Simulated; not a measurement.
# ZrH₃+ (singlet): correlated methods under varied settings

What do other methods and options give for ZrH₃+ (singlet) at this geometry, and how long do they take?

Method: the settings change from run to run; program: unnamed code, Gaussian basis.

29 further runs of the same task are left out: 13 for a known fault of the program, 8 that didn't finish, 8 set aside as unsound or not needed.

**1. What is computed**

The geometry is a PBE0/def2-TZVP stationary point (not a proven minimum) of the parent state, kept for this charge and spin. No spin-orbit coupling is included. Elements past krypton take def2 core potentials.

4 atoms, charge 1, spin multiplicity 1.

Atoms are counted from 1 here; the program's logs count them from 0.

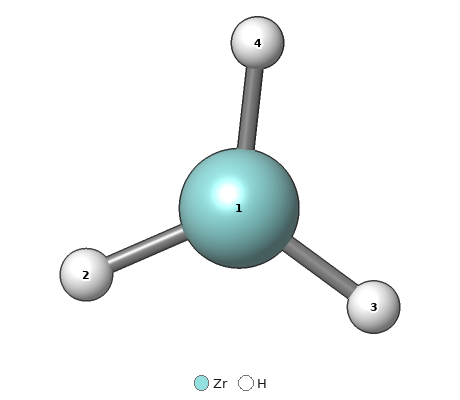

The geometry (zirconium light teal, hydrogen white); atoms are numbered from 1 in the order of the file.

As a file:

```xyz
4
H3Zr
Zr    0.00000    0.00000    0.00000
H     1.85986    0.01801    0.00770
H    -0.94552    1.60170   -0.00490
H    -0.91434   -1.61971   -0.00280
```

**2. MP2 on RHF/def2-SVP**

Input file in.yaml:

```yaml
crystal:
  periodic: [false, false, false]
  atoms:
    - {symbol: Zr, position_ang: [0.000000, 0.000000, 0.000000]}
    - {symbol: H, position_ang: [1.859864, 0.018007, 0.007700]}
    - {symbol: H, position_ang: [-0.945522, 1.601699, -0.004900]}
    - {symbol: H, position_ang: [-0.914341, -1.619706, -0.002800]}
basis:
  gaussian: {orbitals: def2-SVP}
total_charge: 1
magnetization: {spin_polarized: false}
correlation: {method: mp2, electrons: all}
output: {forces: true}
```

On the command line:

```console
> dft run in.yaml --threads 1 --pin off --events-out ev --progress --plain --max-ram 2393MiB
```

Log:

```text
Functional definition: HF
  name "HF"
  cite "Fock, Z. Phys. 61, 126 (1930) doi:10.1007/BF01340294"
  parent pbe
  exchange = exact_x
  correlation = 0
489 factors; integrals over basis functions are off by at most 1.3e-3 eV
mean field evaluation 1: about -1302.1506 eV, gradient 1.6e1 eV
mean field evaluation 2: about -1302.1510 eV, gradient 1.6e1 eV
mean field evaluation 4: about -1303.5142 eV, gradient 1.7e0 eV
mean field evaluation 8: about -1303.5606 eV, gradient 7.2e-4 eV
mean field -1303.56062635 eV, -47.9049694331 hartree, gradient 2.0e-6 eV, S^2 0.000000; 0 other end points of the search recorded, 0 dependent functions left out
reference -1303.56062635 eV, -47.9049694331 hartree; 7, 7 occupied and 39, 39 virtual orbitals, 489 factors
second order -5.74563665 eV of doubles, -0.00000000 eV of singles
the calculation of the forces begins
Total energy: -1309.30626299 eV, -48.1161176854 hartree
Atom 0 at     0.000000     0.000000     0.000000 Å, force     0.000008     0.000000     0.000000 eV/Å
Atom 1 at     1.859864     0.018007     0.007700 Å, force    -0.974094    -0.009431    -0.004033 eV/Å
Atom 2 at    -0.945522     1.601699    -0.004900 Å, force     0.495209    -0.838876     0.002566 eV/Å
Atom 3 at    -0.914341    -1.619706    -0.002800 Å, force     0.478878     0.848307     0.001466 eV/Å
Dipole moment:    -0.000000    -0.000000    -0.000000 e Å
```

It took 0.51 s on 1 thread of Arm Neoverse V1, shared host.

**3. BCCD on RHF/def2-SVP**

Changes to in.yaml since step 2:

```diff
@@ -11,3 +11,3 @@
 magnetization: {spin_polarized: false}
-correlation: {method: mp2, electrons: all}
-output: {forces: true}
+correlation: {method: bccd, electrons: outside_noble_gas}
+scf: {lower_state_search: light}
```

The command is unchanged.

Log (excerpt; [...] marks lines left out):

```text
Functional definition: HF
  name "HF"
  cite "Fock, Z. Phys. 61, 126 (1930) doi:10.1007/BF01340294"
  parent pbe
[...]
489 factors; integrals over basis functions are off by at most 1.3e-3 eV
[...]
mean field -1303.56062635 eV, -47.9049694331 hartree, gradient 2.0e-6 eV, S^2 0.000000; 0 other end points of the search recorded, 0 dependent functions left out
4 core orbitals not correlated: weight in the atoms' cores, before any rotation towards them, 0.999 or more for the frozen orbitals, at most 0.000 for the correlated occupied ones
reference -1303.56062635 eV, -47.9049694331 hartree; 3, 3 occupied and 39, 39 virtual orbitals, 489 factors
second order -2.27518671 eV of doubles, -0.00000000 eV of singles
cycle   1  -2.73279008 eV  change   -4.6e-1 eV  update   6.7e-2
[...]
cycle  11  -2.96231430 eV  change    4.1e-7 eV  update   1.9e-6
Total energy: -1306.52294064 eV, -48.0138324756 hartree
```

It took 0.6 s on 1 thread of Arm Neoverse V1, shared host.

From the report: correlation -2.9623 eV; largest double amplitude 0.04.

**4. BCCD on RHF/def2-SVP**

Changes to in.yaml since step 3:

```diff
@@ -8,3 +8,3 @@
 basis:
-  gaussian: {orbitals: def2-SVP}
+  gaussian: {orbitals: def2-SVP, point_charges: [{charge: -1.00, position_ang: [5.939, 0.387, -0.986]}]}
 total_charge: 1
```

The command is unchanged.

Log (excerpt; [...] marks lines left out):

```text
Functional definition: HF
  name "HF"
  cite "Fock, Z. Phys. 61, 126 (1930) doi:10.1007/BF01340294"
  parent pbe
[...]
489 factors; integrals over basis functions are off by at most 1.1e-3 eV
[...]
mean field -1305.90459892 eV, -47.9911088365 hartree, gradient 3.1e-6 eV, S^2 0.000000; 0 other end points of the search recorded, 0 dependent functions left out
4 core orbitals not correlated: weight in the atoms' cores, before any rotation towards them, 0.999 or more for the frozen orbitals, at most 0.000 for the correlated occupied ones
reference -1305.90459892 eV, -47.9911088365 hartree; 3, 3 occupied and 39, 39 virtual orbitals, 489 factors
second order -2.28166135 eV of doubles, -0.00000000 eV of singles
cycle   1  -2.74136174 eV  change   -4.6e-1 eV  update   6.7e-2
[...]
cycle  12  -2.97467002 eV  change   -4.8e-7 eV  update   5.5e-6
Total energy: -1308.87926894 eV, -48.1004259433 hartree
```

Wall time 0.54 s (1 thread of Arm Neoverse V1, shared host).

From the report: correlation -2.9747 eV; largest double amplitude 0.04.

**5. All runs side by side**

Where basis and cores are those of an earlier RCCSDT(Q)/def2-SVP run (-1306.6005 eV), and the state is the same kind, the miss against it is given.

| level | correlated | functions | energy (eV) | from RCCSDT(Q) (meV) | time |
| --- | --- | --- | --- | --- | --- |
| MP2 on RHF/def2-SVP | all | 46 | -1309.3063 |  | 0.51 s |
| BCCD on RHF/def2-SVP | outside noble gas | 46 | -1306.5229 | 77.6 | 0.6 s |
| BCCD on RHF/def2-SVP (beside a point charge) | outside noble gas | 46 | -1308.8793 |  | 0.54 s |

**6. What came out**

| quantity | value |
| --- | --- |
| runs | 3 |
| quickest | MP2 on RHF/def2-SVP, 0.51 s |
| slowest | BCCD on RHF/def2-SVP, 0.6 s |

**Reading.** Total energies in different bases, with other cores or another treatment of relativity can't be set against each other. The times lie within a factor of two.
